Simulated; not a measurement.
# Si: a two-dimensional strain map, part 2 of 2

This session takes Si and sets out to strain the cell in the xy plane and along z independently.

DFT r2SCAN, scalar-relativistic, plane waves, PAW. Earlier steps stand in the parts before.

### 17 p = 0.000, q = -0.015

input.yaml reads:

```yaml
crystal:
  lattice:
    - [-1.6588457136, 1.6588457136, 1.257191878]
    - [1.6588457136, -1.6588457136, 1.257191878]
    - [1.6588457136, 1.6588457136, -1.257191878]
  atoms:
    - { symbol: Si, position: [0.0, 0.0, 0.0] }
basis:
  ecutwfc: 500
kpoints:
  mp_grid: { grid: [30, 30, 30] }
hamiltonian:
  xc: r2scan
scf:
  occupations: { method: gaussian, width: 0.15 }
output:
  forces: true
  stress: true
  eigenvalues: true
```

Command:

```
dft run input.yaml --threads 2 --pin off --max-ram 5120MiB --backend cpu --events-out ev --progress --plain --runs-dir out
```

Standard output, cut to the lines that bear on the results:

```text
Warning: RAYON_NUM_THREADS=2 ignored (pool sized by the plan → 2); use --threads N
[...]
Pseudopotentials: kind: paw
Pseudopotential: Si, paw, valence charge 4, recommended cutoff 500 eV (meta_gga), Si.paw
Functional definition: r2SCAN
[...]
Crystal: 1 atoms, lattice volume = 13.838 Å³
Basis set: ecut = 500 eV, 345 PW (Γ), exchange–correlation on 80×80×80 points (64 copies of the dense FFT grid, shifted against one another)
[...]
Entropy (-TS):   -0.004042 eV (-4.042 meV/atom)
Fermi energy:    11.345434 eV
[...]
--- Forces (eV/Å), atoms counted from 1 ---
  atom   1  Si     0.00000000     0.00000000    -0.00000000
[...]
--- Stress (GPa, compression-positive) ---
        0.897462       0.000000       0.000000
        0.000000       0.897462      -0.000000
       -0.000000      -0.000000       3.852782
  P = ⅓ Tr σ = 1.8826 GPa (18.826 kbar)
--- Band table (eV; the first three rows and the last of 1992) ---
  k-point 0: bands = ["-4.4254", "20.4711", "21.2747", "21.2747", "24.1143", "27.7753"]
[...]
```

Wall time 10 s (2 threads of Arm Neoverse V2, shared host); peak memory 0.58 GiB.

### 18 At p = 0.000, q = 0.015

input.yaml reads:

```yaml
crystal:
  lattice:
    - [-1.6588457136, 1.6588457136, 1.295481986]
    - [1.6588457136, -1.6588457136, 1.295481986]
    - [1.6588457136, 1.6588457136, -1.295481986]
  atoms:
    - { symbol: Si, position: [0.0, 0.0, 0.0] }
basis:
  ecutwfc: 500
kpoints:
  mp_grid: { grid: [30, 30, 30] }
hamiltonian:
  xc: r2scan
scf:
  occupations: { method: gaussian, width: 0.15 }
output:
  forces: true
  stress: true
  eigenvalues: true
  write_density: true
  write_potential: true
  elf: true
  volumetric_format: npy
```

Command:

```
dft run input.yaml --threads 2 --pin off --max-ram 5120MiB --backend cpu --events-out ev --progress --plain --runs-dir out
```

Standard output, cut to the lines that bear on the results:

```text
Warning: RAYON_NUM_THREADS=2 ignored (pool sized by the plan → 2); use --threads N
[...]
[... 3 set-up lines as earlier in the session ...]
[...]
Crystal: 1 atoms, lattice volume = 14.259 Å³
Basis set: ecut = 500 eV, 361 PW (Γ), exchange–correlation on 80×80×80 points (64 copies of the dense FFT grid, shifted against one another)
[...]
Entropy (-TS):   -0.004145 eV (-4.145 meV/atom)
Fermi energy:    10.924102 eV
[...]
--- Forces (eV/Å), atoms counted from 1 ---
  atom   1  Si    -0.00000000     0.00000000    -0.00000000
[...]
--- Stress (GPa, compression-positive) ---
       -1.218175      -0.000000       0.000000
       -0.000000      -1.218175      -0.000000
        0.000000       0.000000      -1.939395
  P = ⅓ Tr σ = -1.4586 GPa (-14.586 kbar)
--- Band table (eV; the first three rows and the last of 1992) ---
  k-point 0: bands = ["-4.5434", "20.4081", "21.0169", "21.0169", "24.0594", "26.2663"]
[...]
```

Wall time 15 s (2 threads of Arm Neoverse V2, shared host); peak memory 0.59 GiB.

Axes a, b and c in the maps are those of this run's conventional cell (a, b, c = 3.318, 3.318, 2.591 Å).

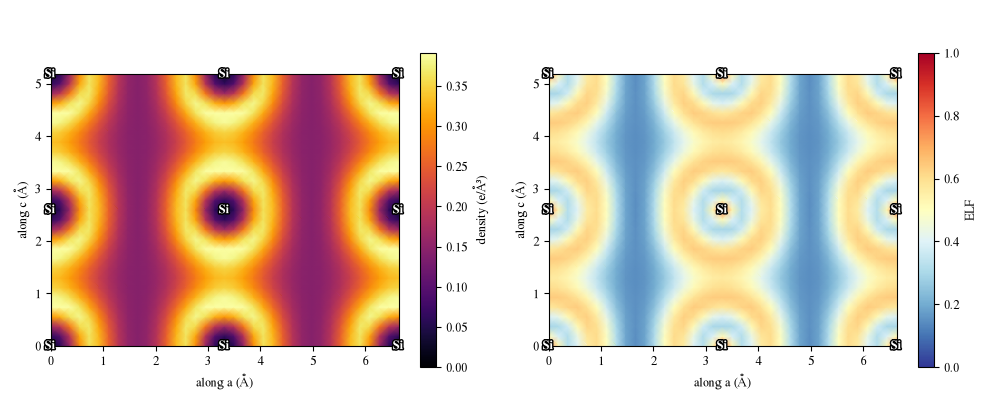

Density (left) and ELF (right) in a lattice plane of the grid's cell (edges 3.32 and 2.59 Å, at 0.000 of the third edge), which holds Si. Only atoms in the plane are labelled. Both are smooth fields of the valence electrons: close to the nuclei they are not physical.

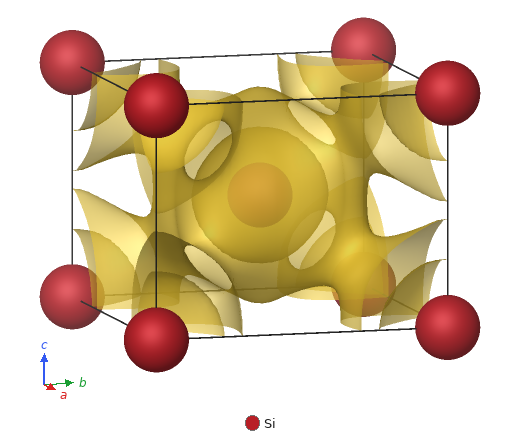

Surface of ELF = 0.58, drawn in one cell.

Maxima of ELF outside the ion cores: 0.72 on the Si–Si line, 0.9 Å from Si; 0.64 in the shell around Si, 0.9 Å from Si.

### 19 p = 0.015, q = -0.030

input.yaml reads:

```yaml
crystal:
  lattice:
    - [-1.6837283993, 1.6837283993, 1.238046824]
    - [1.6837283993, -1.6837283993, 1.238046824]
    - [1.6837283993, 1.6837283993, -1.238046824]
  atoms:
    - { symbol: Si, position: [0.0, 0.0, 0.0] }
basis:
  ecutwfc: 500
kpoints:
  mp_grid: { grid: [30, 30, 30] }
hamiltonian:
  xc: r2scan
scf:
  occupations: { method: gaussian, width: 0.15 }
output:
  forces: true
  stress: true
  eigenvalues: true
```

Command:

```
dft run input.yaml --threads 2 --pin off --max-ram 5120MiB --backend cpu --events-out ev --progress --plain --runs-dir out
```

Standard output, cut to the lines that bear on the results:

```text
Warning: RAYON_NUM_THREADS=2 ignored (pool sized by the plan → 2); use --threads N
[...]
[... 3 set-up lines as earlier in the session ...]
[...]
Crystal: 1 atoms, lattice volume = 14.039 Å³
Basis set: ecut = 500 eV, 345 PW (Γ), exchange–correlation on 80×80×80 points (64 copies of the dense FFT grid, shifted against one another)
[...]
Entropy (-TS):   -0.004269 eV (-4.269 meV/atom)
Fermi energy:    11.133885 eV
[...]
--- Forces (eV/Å), atoms counted from 1 ---
  atom   1  Si     0.00000000     0.00000000    -0.00000000
[...]
--- Stress (GPa, compression-positive) ---
       -0.536320      -0.000000      -0.000000
       -0.000000      -0.536320       0.000000
       -0.000000       0.000000       5.056318
  P = ⅓ Tr σ = 1.3279 GPa (13.279 kbar)
--- Band table (eV; the first three rows and the last of 1992) ---
  k-point 0: bands = ["-4.4992", "19.8368", "20.4472", "20.4472", "23.3590", "27.8903"]
[...]
```

Wall time 11 s (2 threads of Arm Neoverse V2, shared host); peak memory 0.59 GiB.

### 20 At p = 0.015, q = 0.000

Edit input.yaml of step 19 so:

```diff
@@ -2,5 +2,5 @@
   lattice:
-    - [-1.6837283993, 1.6837283993, 1.238046824]
-    - [1.6837283993, -1.6837283993, 1.238046824]
-    - [1.6837283993, 1.6837283993, -1.238046824]
+    - [-1.6837283993, 1.6837283993, 1.276336932]
+    - [1.6837283993, -1.6837283993, 1.276336932]
+    - [1.6837283993, 1.6837283993, -1.276336932]
   atoms:
```

Command:

```
dft run input.yaml --threads 2 --pin off --max-ram 5120MiB --backend cpu --events-out ev --progress --plain --runs-dir out
```

Standard output, cut to the lines that bear on the results:

```text
Warning: RAYON_NUM_THREADS=2 ignored (pool sized by the plan → 2); use --threads N
[...]
[... 3 set-up lines as earlier in the session ...]
[...]
Crystal: 1 atoms, lattice volume = 14.473 Å³
Basis set: ecut = 500 eV, 345 PW (Γ), exchange–correlation on 80×80×80 points (64 copies of the dense FFT grid, shifted against one another)
[...]
Entropy (-TS):   -0.004202 eV (-4.202 meV/atom)
Fermi energy:    10.706504 eV
[...]
--- Forces (eV/Å), atoms counted from 1 ---
  atom   1  Si    -0.00000000     0.00000000     0.00000000
[...]
--- Stress (GPa, compression-positive) ---
       -2.609528       0.000000      -0.000000
        0.000000      -2.609528       0.000000
        0.000000      -0.000000      -1.265336
  P = ⅓ Tr σ = -2.1615 GPa (-21.615 kbar)
--- Band table (eV; the first three rows and the last of 1992) ---
  k-point 0: bands = ["-4.6136", "19.7710", "20.2163", "20.2163", "23.3077", "26.3137"]
[...]
```

Wall time 11 s (2 threads of Arm Neoverse V2, shared host); peak memory 0.59 GiB.

### 21 Point p = 0.015, q = 0.030

input.yaml reads:

```yaml
crystal:
  lattice:
    - [-1.6837283993, 1.6837283993, 1.31462704]
    - [1.6837283993, -1.6837283993, 1.31462704]
    - [1.6837283993, 1.6837283993, -1.31462704]
  atoms:
    - { symbol: Si, position: [0.0, 0.0, 0.0] }
basis:
  ecutwfc: 500
kpoints:
  mp_grid: { grid: [30, 30, 30] }
hamiltonian:
  xc: r2scan
scf:
  occupations: { method: gaussian, width: 0.15 }
output:
  forces: true
  stress: true
  eigenvalues: true
  write_density: true
  write_potential: true
  elf: true
  volumetric_format: npy
```

Command:

```
dft run input.yaml --threads 2 --pin off --max-ram 5120MiB --backend cpu --events-out ev --progress --plain --runs-dir out
```

Standard output, cut to the lines that bear on the results:

```text
[...]
SCF converged after 6 iterations
Free energy (F): -638.387359 eV
[...]
E sigma→0 (E₀):  -638.385178 eV
Entropy (-TS):   -0.004362 eV (-4.362 meV/atom)
Fermi energy:    10.308957 eV
[...]
--- Forces (eV/Å), atoms counted from 1 ---
  atom   1  Si     0.00000000     0.00000000    -0.00000000
[...]
--- Stress (GPa, compression-positive) ---
       -4.374993       0.000000      -0.000000
        0.000000      -4.374993      -0.000000
        0.000000       0.000000      -5.953148
  P = ⅓ Tr σ = -4.9010 GPa (-49.010 kbar)
--- Band table (eV; the first three rows and the last of 1992) ---
  k-point 0: bands = ["-4.7234", "19.7109", "19.9591", "19.9591", "23.2592", "24.8874"]
[...]
```

Run time: 16 s. Hardware: 2 threads of Arm Neoverse V2, shared host; peak memory 0.61 GiB.

The maps below are laid out on this run's own conventional cell (a, b, c = 3.367, 3.367, 2.629 Å).

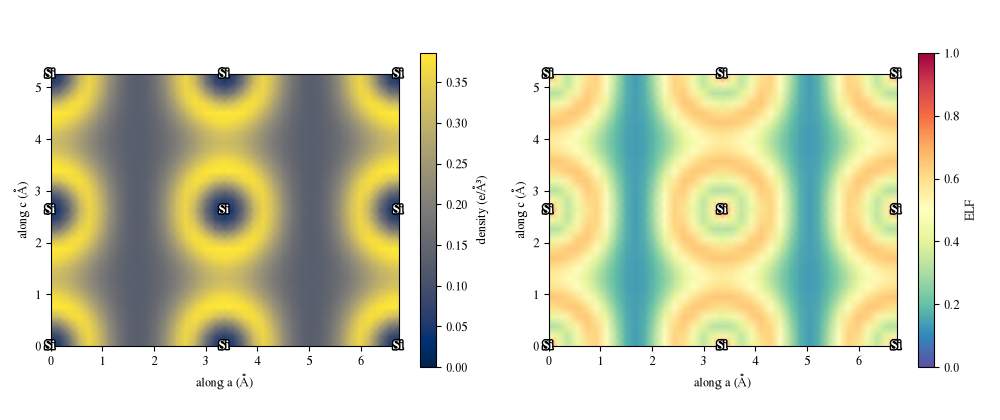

Density (left) and ELF (right) in a lattice plane of the grid's cell (edges 3.37 and 2.63 Å, at 0.000 of the third edge), which holds Si. Only atoms in the plane are labelled. Both are smooth fields of the valence electrons: close to the nuclei they are not physical.

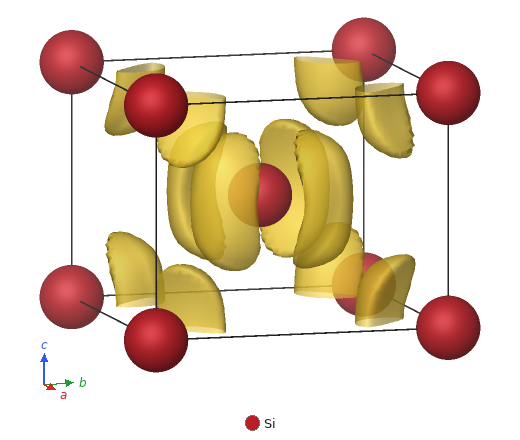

Surface of ELF = 0.67, drawn in one cell.

The highest ELF values outside the cores: 0.73 on the Si–Si line, 0.9 Å from Si; 0.65 in the shell around Si, 0.9 Å from Si.

### 22 p = 0.030, q = -0.015

Edit input.yaml of step 21 so:

```diff
@@ -2,5 +2,5 @@
   lattice:
-    - [-1.6837283993, 1.6837283993, 1.31462704]
-    - [1.6837283993, -1.6837283993, 1.31462704]
-    - [1.6837283993, 1.6837283993, -1.31462704]
+    - [-1.708611085, 1.708611085, 1.257191878]
+    - [1.708611085, -1.708611085, 1.257191878]
+    - [1.708611085, 1.708611085, -1.257191878]
   atoms:
```

Command:

```
dft run input.yaml --threads 2 --pin off --max-ram 5120MiB --backend cpu --events-out ev --progress --plain --runs-dir out
```

Standard output, cut to the lines that bear on the results:

```text
[...]
SCF converged after 6 iterations
Free energy (F): -638.390378 eV
[...]
E sigma→0 (E₀):  -638.388197 eV
Entropy (-TS):   -0.004361 eV (-4.361 meV/atom)
Fermi energy:    10.509526 eV
[...]
--- Forces (eV/Å), atoms counted from 1 ---
  atom   1  Si     0.00000000     0.00000000     0.00000000
[...]
--- Stress (GPa, compression-positive) ---
       -3.643884      -0.000000      -0.000000
       -0.000000      -3.643884       0.000000
       -0.000000       0.000000      -0.360744
  P = ⅓ Tr σ = -2.5495 GPa (-25.495 kbar)
--- Band table (eV; the first three rows and the last of 1992) ---
  k-point 0: bands = ["-4.6845", "19.1664", "19.4392", "19.4392", "22.5775", "26.4193"]
[...]
```

Wall time 16 s (2 threads of Arm Neoverse V2, shared host); peak memory 0.6 GiB.

Axes a, b and c in the maps are those of this run's conventional cell (a, b, c = 3.417, 3.417, 2.514 Å).

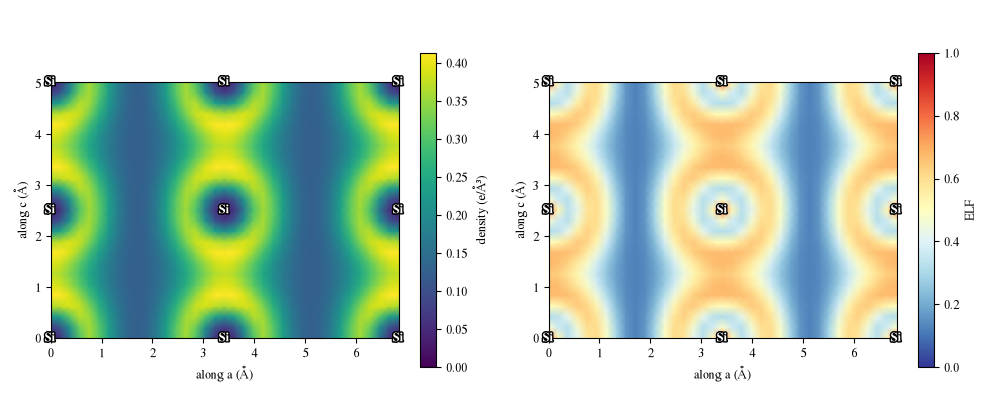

Density (left) and ELF (right) in a lattice plane of the grid's cell (edges 3.42 and 2.51 Å, at 0.000 of the third edge), which holds Si. Only atoms in the plane are labelled. Both are smooth fields of the valence electrons: close to the nuclei they are not physical.

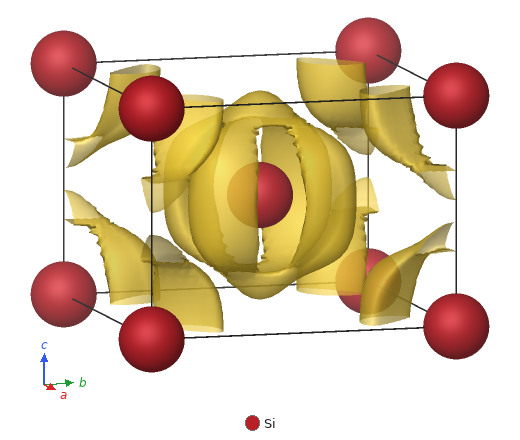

Surface of ELF = 0.66, drawn in one cell.

The highest ELF values outside the cores: 0.72 beside Si, off the lines to its neighbours, 0.9 Å from Si.

### 23 p = 0.030, q = 0.015

Edit input.yaml of step 22 so:

```diff
@@ -2,5 +2,5 @@
   lattice:
-    - [-1.708611085, 1.708611085, 1.257191878]
-    - [1.708611085, -1.708611085, 1.257191878]
-    - [1.708611085, 1.708611085, -1.257191878]
+    - [-1.708611085, 1.708611085, 1.295481986]
+    - [1.708611085, -1.708611085, 1.295481986]
+    - [1.708611085, 1.708611085, -1.295481986]
   atoms:
```

Command:

```
dft run input.yaml --threads 2 --pin off --max-ram 5120MiB --backend cpu --events-out ev --progress --plain --runs-dir out
```

Standard output, cut to the lines that bear on the results:

```text
[...]
SCF converged after 6 iterations
Free energy (F): -638.381912 eV
[...]
E sigma→0 (E₀):  -638.379825 eV
Entropy (-TS):   -0.004172 eV (-4.172 meV/atom)
Fermi energy:    10.098774 eV
[...]
--- Forces (eV/Å), atoms counted from 1 ---
  atom   1  Si    -0.00000000    -0.00000000     0.00000000
[...]
--- Stress (GPa, compression-positive) ---
       -5.333379       0.000000       0.000000
        0.000000      -5.333379       0.000000
        0.000000      -0.000000      -5.391225
  P = ⅓ Tr σ = -5.3527 GPa (-53.527 kbar)
--- Band table (eV; the first three rows and the last of 1992) ---
  k-point 0: bands = ["-4.7907", "19.1037", "19.2090", "19.2090", "22.5330", "24.9300"]
[...]
```

Run time: 16 s. Hardware: 2 threads of Arm Neoverse V2, shared host; peak memory 0.61 GiB.

Axes a, b and c in the maps are those of this run's conventional cell (a, b, c = 3.417, 3.417, 2.591 Å).

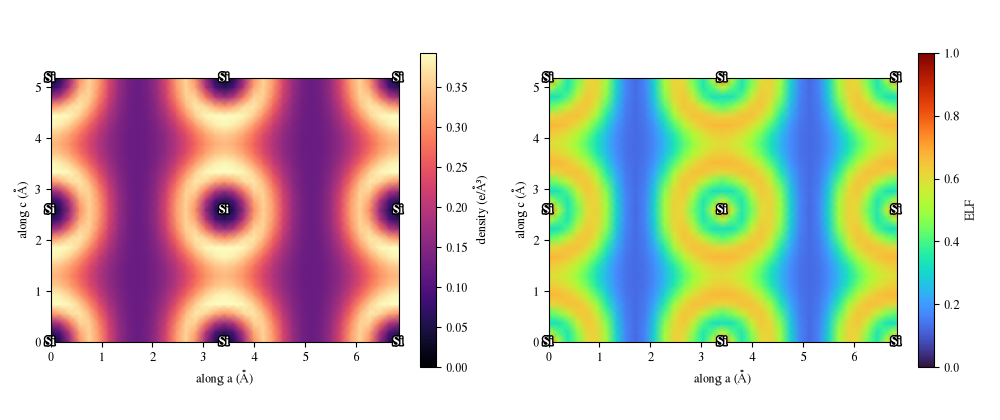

Density (left) and ELF (right) in a lattice plane of the grid's cell (edges 3.42 and 2.59 Å, at 0.000 of the third edge), which holds Si. Only atoms in the plane are labelled. Both are smooth fields of the valence electrons: close to the nuclei they are not physical.

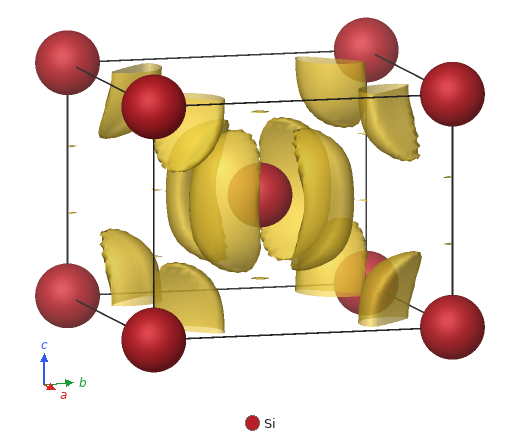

Surface of ELF = 0.67, drawn in one cell.

The highest ELF values outside the cores: 0.73 on the Si–Si line, 0.9 Å from Si; 0.67 in the shell around Si, 0.9 Å from Si.

### 24 Results of the scan

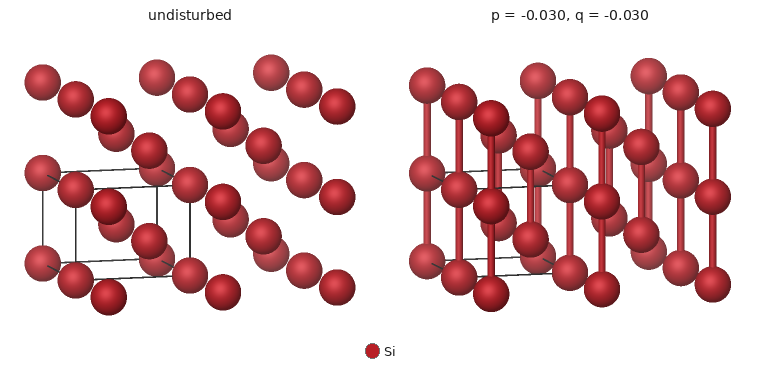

The undisturbed cell and the costliest point of the scan, at one scale, with neighbouring cells.

Energy above the undisturbed cell in meV/atom; points alike by symmetry are filled in, and a dash was not computed:

```
 p \ q  -0.030  -0.015  0.000  0.015  0.030
-0.030    38.4    24.3   14.8    9.4    7.2
-0.015    19.8       –    3.3      –    2.4
 0.000    10.3     3.0    0.0    0.9    5.0
 0.015     8.4       –    3.9      –   14.0
 0.030    12.8    11.0   13.5   19.5   28.5
```

Pressure in GPa:

```
 p \ q  -0.030  -0.015  0.000  0.015  0.030
-0.030    10.9     8.4    6.2    4.3    2.5
-0.015     7.1       –    2.9      –   -0.5
 0.000     3.9     1.9    0.1   -1.5   -2.9
 0.015     1.3       –   -2.2      –   -4.9
 0.030    -0.8    -2.5   -4.1   -5.4   -6.5
```

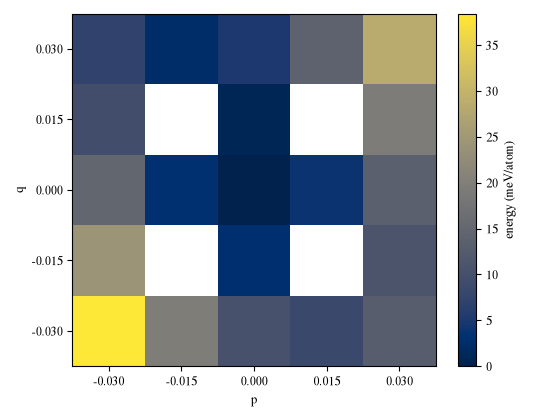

The energy map; blank cells were not computed.

### 25 Summary of results

The summary covers parts 1 to 2.

| quantity | value |
| --- | --- |
| highest point | 38.4 meV/atom at (p, q) = (-0.030, -0.030) |
| lowest point away from the origin | 0.9 meV/atom at (0.000, 0.015) |

In words: The undisturbed cell is the lowest computed point. At |p| = |q| = 0.030, points where p and q have the same sign cost 33.5 meV/atom on average, those of opposite sign 10.0: stretching in the plane is cheaper with a contraction along z.
